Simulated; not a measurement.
# Single-point calculation of NbH$_{2}$

System: NbH$_{2}$ (Cm, 3 atoms in the cell).
Method: DFT PBEsol, scalar-relativistic, plane waves, PAW, no spin polarisation.

The structure derives from an entry of the Crystallography Open Database. It belongs to a series of runs on one base structure; here: atom 2 (H) moved by (-0.225, -0.450) A along [1 1 0] and z. Figures and captions count atoms from 1; the log counts them from 0 in places.

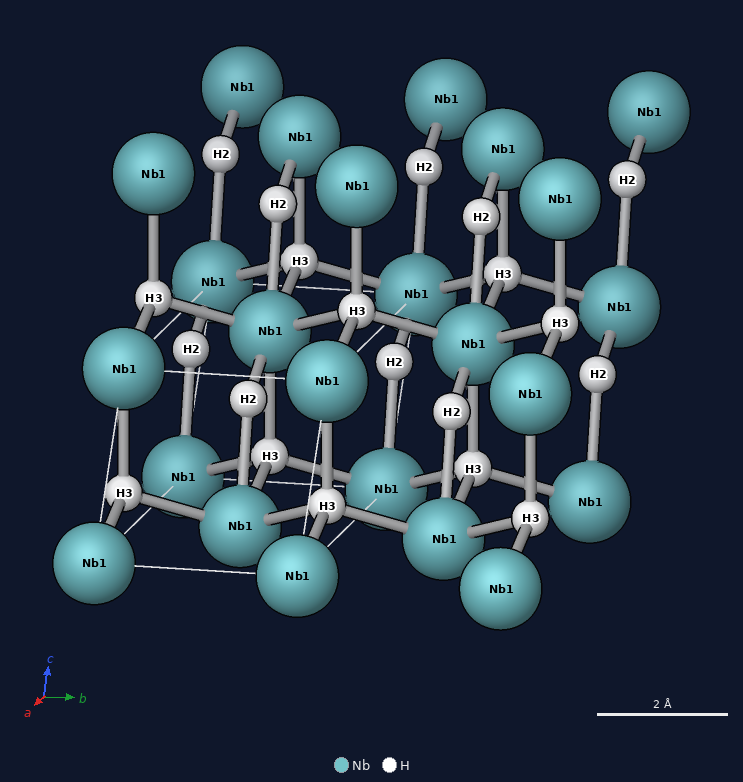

Figure 1. The structure (ball-and-stick view of the cell 2 times as large as that of the calculation, set on its symmetry axes, repeated 1 × 2 × 2, seen slightly off an axis; atoms are numbered from 1 in the order of the input). An atom can appear more than once, as a periodic image.

### Input file
```yaml
crystal:
  lattice:
    - [0.0, 2.2815, 2.2815]
    - [2.2815, 0.0, 2.2815]
    - [2.2815, 2.2815, 0.0]
  atoms:
    - { symbol: Nb, position: [0.0, 0.0, 0.0] }
    - { symbol: H, position: [0.1513806706, 0.1513806706, 0.2788849328] }
    - { symbol: H, position: [0.75, 0.75, 0.75] }
basis:
  ecutwfc: 420
kpoints:
  mp_grid: { grid: [18, 18, 18] }
hamiltonian:
  xc: pbesol
scf:
  occupations: { method: gaussian, width: 0.15 }
output:
  forces: true
  stress: true
  eigenvalues: true
  write_density: true
  write_potential: true
  elf: true
  volumetric_format: npy
```

Machine: 1 thread of Oxide Virtual Turin-like (Zen 5), 32 GiB of memory available, shared host.

Launch command:
```bash
dft run input.yaml --threads 1 --pin off --max-ram 2560MiB --backend cpu --events-out ev --progress --plain --runs-dir out
```

### What the program printed
```
Engine: dft, x86_64-unknown-linux-gnu
Pseudopotentials: kind: paw
Pseudopotential: Nb, paw, valence charge 13, recommended cutoff 420 eV (normal), Nb.paw
Pseudopotential: H, paw, valence charge 1, recommended cutoff 420 eV (normal), H.paw
Functional definition: PBEsol
  exchange = pbesol_x
  correlation = pbesol_c
Crystal: 3 atoms, lattice volume = 23.752 Å³
Basis set: ecut = 420 eV, 459 PW (Γ), exchange–correlation on 48×48×48 points (8 copies of the dense FFT grid, shifted against one another)
Bands: 12, of which v1, the nominal top of the filled ones, is band 8 counted from 1 (7 counted from 0)
Symmetry: 2 space group operations
Space group: Cm (ITA 8), of the structure as read, at distance tolerance 2.9e-5 Å
k-points: 1550 of 5832 (time reversal used)
Non-local potential: Nb, projectors of the file, l = 0: 3, l = 1: 2, l = 2: 2, l = 3: 1
Non-local potential: H, projectors of the file, l = 0: 2, l = 1: 1
PAW form: soft (Blöchl's): semilocal exchange-correlation on the pseudo side does not see the compensation charge
PAW frozen core: Nb, regenerated for the run's functional, and the local potential with it (the file was generated under x = pbe(κ = 0.804, μ = 0.2195149727645171), c = pbe(β = 0.06672455060314922))
PAW one-centre angular grid: Nb, 590 points (default); XC on 64 Gauss nodes
PAW one-centre angular grid: H, 110 points (default); XC on 64 Gauss nodes
Initial density: superposition of atomic densities (neutral atoms: chi_scale 0, normalization atom), corrected by the library's trained network
Initial wavefunctions: pseudopotential atomic-orbital guess
Functional: x = pbesol(κ = 0.804, μ = 0.12345679012345678), c = pbesol(β = 0.046)
SCF iter   1: F=—  HF=-4526.757402 eV  |F-HF|=—  |Δ(HF+E_count)|=         —  Δρ=8.91e-3  dr2=9.17e-3  ethr=1.77e-3  ⟨swp⟩=5.1  Hψ=99512  notcnv=0
preconditioner: auto → none  [metal: Δε(μ)=0.005 eV  Ē_g=8.698 eV  σ=0.150 eV  W_gap=0.02  n_scr=8 (ndim 8)  ℏωp=20.2 eV  f_vac=0.000  D(μ)=0.92/eV (n_scr^D=8)  sad-step TF]
SCF iter   2: F=—  HF=-4526.756192 eV  |F-HF|=—  |Δ(HF+E_count)|=   1.21e-3  Δρ=4.91e-3  dr2=2.84e-3  ethr=6.11e-5  ⟨swp⟩=1.0  Hψ=31124  notcnv=0
SCF iter   3: F=—  HF=-4526.755658 eV  |F-HF|=—  |Δ(HF+E_count)|=   5.34e-4  Δρ=3.46e-4  dr2=2.71e-5  ethr=1.89e-5  ⟨swp⟩=2.0  Hψ=21037  notcnv=0
SCF iter   4: F=—  HF=-4526.755652 eV  |F-HF|=—  |Δ(HF+E_count)|=   5.02e-6  Δρ=1.30e-4  dr2=2.46e-6  ethr=1.81e-7  ⟨swp⟩=2.4  Hψ=29165  notcnv=0
SCF iter   5: F=—  HF=-4526.755652 eV  |F-HF|=—  |Δ(HF+E_count)|=   2.30e-7  Δρ=3.39e-5  dr2=1.58e-7  ethr=1.64e-8  ⟨swp⟩=3.0  Hψ=30245  notcnv=0
SCF iter   6: F=-4526.755652 eV  HF=-4526.755652 eV  |F-HF|=4.09e-9  |Δ(HF+E_count)|=   2.37e-8  Δρ=8.58e-6  dr2=9.47e-9  ethr=6.67e-10  ⟨swp⟩=8.5  Hψ=100665  notcnv=0
SCF 1 converged in 6 iterations: F = -4526.755652 eV  dr2 = 9.47e-9
  greatest PAW one-centre occupation: 0.997 electrons in one spin orbital (limit 2), on the Nb atom at site 0 (counted from 0), in its partial waves of l = 0
SCF converged after 6 iterations
Free energy (F): -4526.755652 eV
Harris-Foulkes:  -4526.755652 eV  (|F-HF|=4.09e-9)
Internal energy: -4526.745297 eV  (E = F + TS)
E sigma→0 (E₀):  -4526.750475 eV
Entropy (-TS):   -0.010355 eV (-3.452 meV/atom)
Fermi energy:    14.876272 eV
--- Per-component energies (eV) ---
  E_band       = -106.079289
  E_kinetic    = 425.383569
  E_local      = -819.650787  (includes V_loc(G=0)·N_el)
  E_nonlocal   = 124.630628
  E_hartree    = 255.471522
  E_xc         = -193.464025
  E_vxc        = -237.331160  (∫ρ·V_xc dr)
  E_paw        = -3018.919666  (= ΣΔE_a)
  E_vpaw       = -110.053641  (= ΣTr[D̂ρ^β])
  E_aug_tail   = -0.002494  (compensation charges beyond the density's cutoff)
  E_ewald      = -1300.382753
  E_core_change = 0.188709  (= ΣΔE_core)
  E_smearing   = -0.010355  (= −TS)
  E_closure    = 0.000000  (closes the sum)
  Σ components = -4526.755652   (vs F -4526.755652, Δ=0.00e0)
--- Forces (eV/Å), atoms counted from 1 ---
  atom   1  Nb    -2.88027120    -2.88027120    -2.64505815
  atom   2  H      3.05303614     3.05303614     2.95638934
  atom   3  H     -0.17278377    -0.17278377    -0.31135445
  max |Σ_I F_I| component: 2.33e-5 eV/Å
--- Stress (GPa, compression-positive) ---
        9.305740      20.452755      12.649709
       20.452755       9.305740      12.649709
       12.649709      12.649709      -0.230752
  P = ⅓ Tr σ = 6.1269 GPa (61.269 kbar)
--- Band table (eV; the first three rows and the last of 1550) ---
  k-point 0: bands = ["-40.2941", "-16.2627", "-16.0785", "-16.0580", "4.3131", "11.6067", "13.6452", "13.8217", "15.9520", "16.2087", "16.3414", "27.2716"]
  k-point 1: bands = ["-40.2914", "-16.2730", "-16.0945", "-16.0605", "4.4015", "11.4970", "13.4986", "13.8602", "16.0406", "16.1713", "16.6205", "26.7078"]
  k-point 2: bands = ["-40.2838", "-16.3081", "-16.1342", "-16.0678", "4.6592", "11.1542", "13.3633", "13.9598", "15.9652", "16.0876", "17.5095", "25.7089"]
  k-point 1549: bands = ["-40.2019", "-17.0220", "-16.1782", "-16.1443", "7.2671", "9.6515", "13.8657", "13.9957", "17.5000", "17.6286", "19.9424", "21.8215"]
```

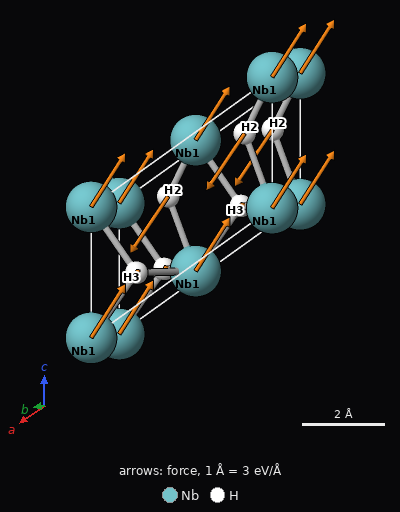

Figure 2. Forces on the atoms as orange arrows (ball-and-stick view of the cell 2 times as large as that of the calculation, set on its symmetry axes, seen at an oblique angle; atoms are numbered from 1 in the order of the input). The largest act on H2 (5.23 eV/Å); Nb1 (4.86 eV/Å). The geometry is not a stationary point of this energy.

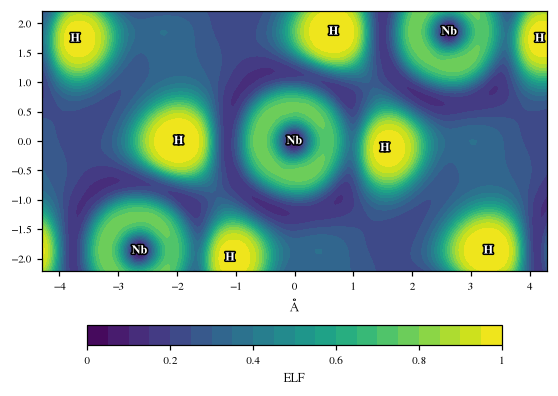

Figure 3. ELF on the (111) plane of the conventional cell. The section cuts through Nb and H sites. Nb–H (1.55 Å): the ELF climbs to about 1 towards the hydrogen, as it does in any bond to H. The strong features right at Nb lie inside the PAW spheres (semicore, d or f shells) and say nothing about bonding. In a PAW calculation such maps are meaningful between the atoms, not at the nuclei.

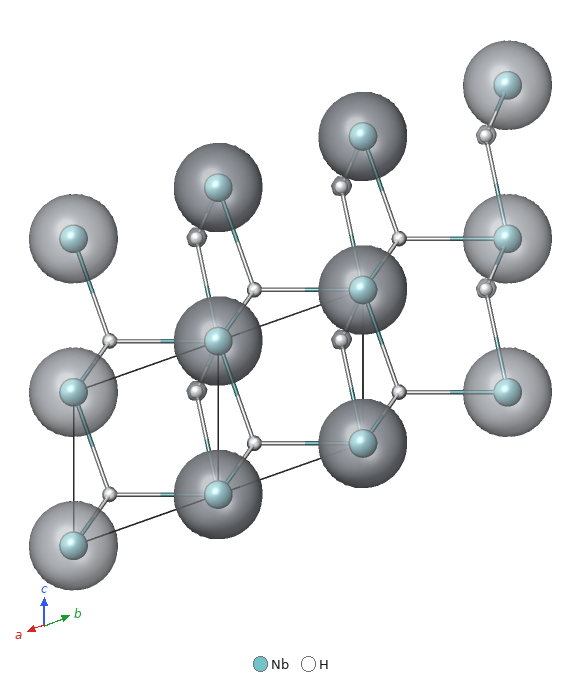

Figure 4. Isosurface of the valence charge density (pseudo) at 1.5 e/Å³ (grey), seen along [110]. Sticks mark near contacts. The outline is the cell set on symmetry axes. At this value the density breaks into separate islands; it holds about 50 % of the electrons treated as valence (semicore included). It is pinched off along the Nb–H (1.55 Å) contacts. On the grid the lowest density along these lines, outside the cores, is 1 e/Å³ (Nb–H, 1.55 Å).

### Results in brief

| quantity | value |
| --- | --- |
| outcome | converged |
| space group (tolerance 0.01 Å) | Cm (8) |
| electrons treated | 15 |
| free energy | −4526.7557 eV |
| Fermi energy | 14.876 eV |
| gap on the k-point mesh | none (metallic) |
| pressure | 6.13 GPa |
| largest force (length of the vector) | 5.233 eV/Å |
| wall time | 46 s |
| peak memory | 0.84 GiB |
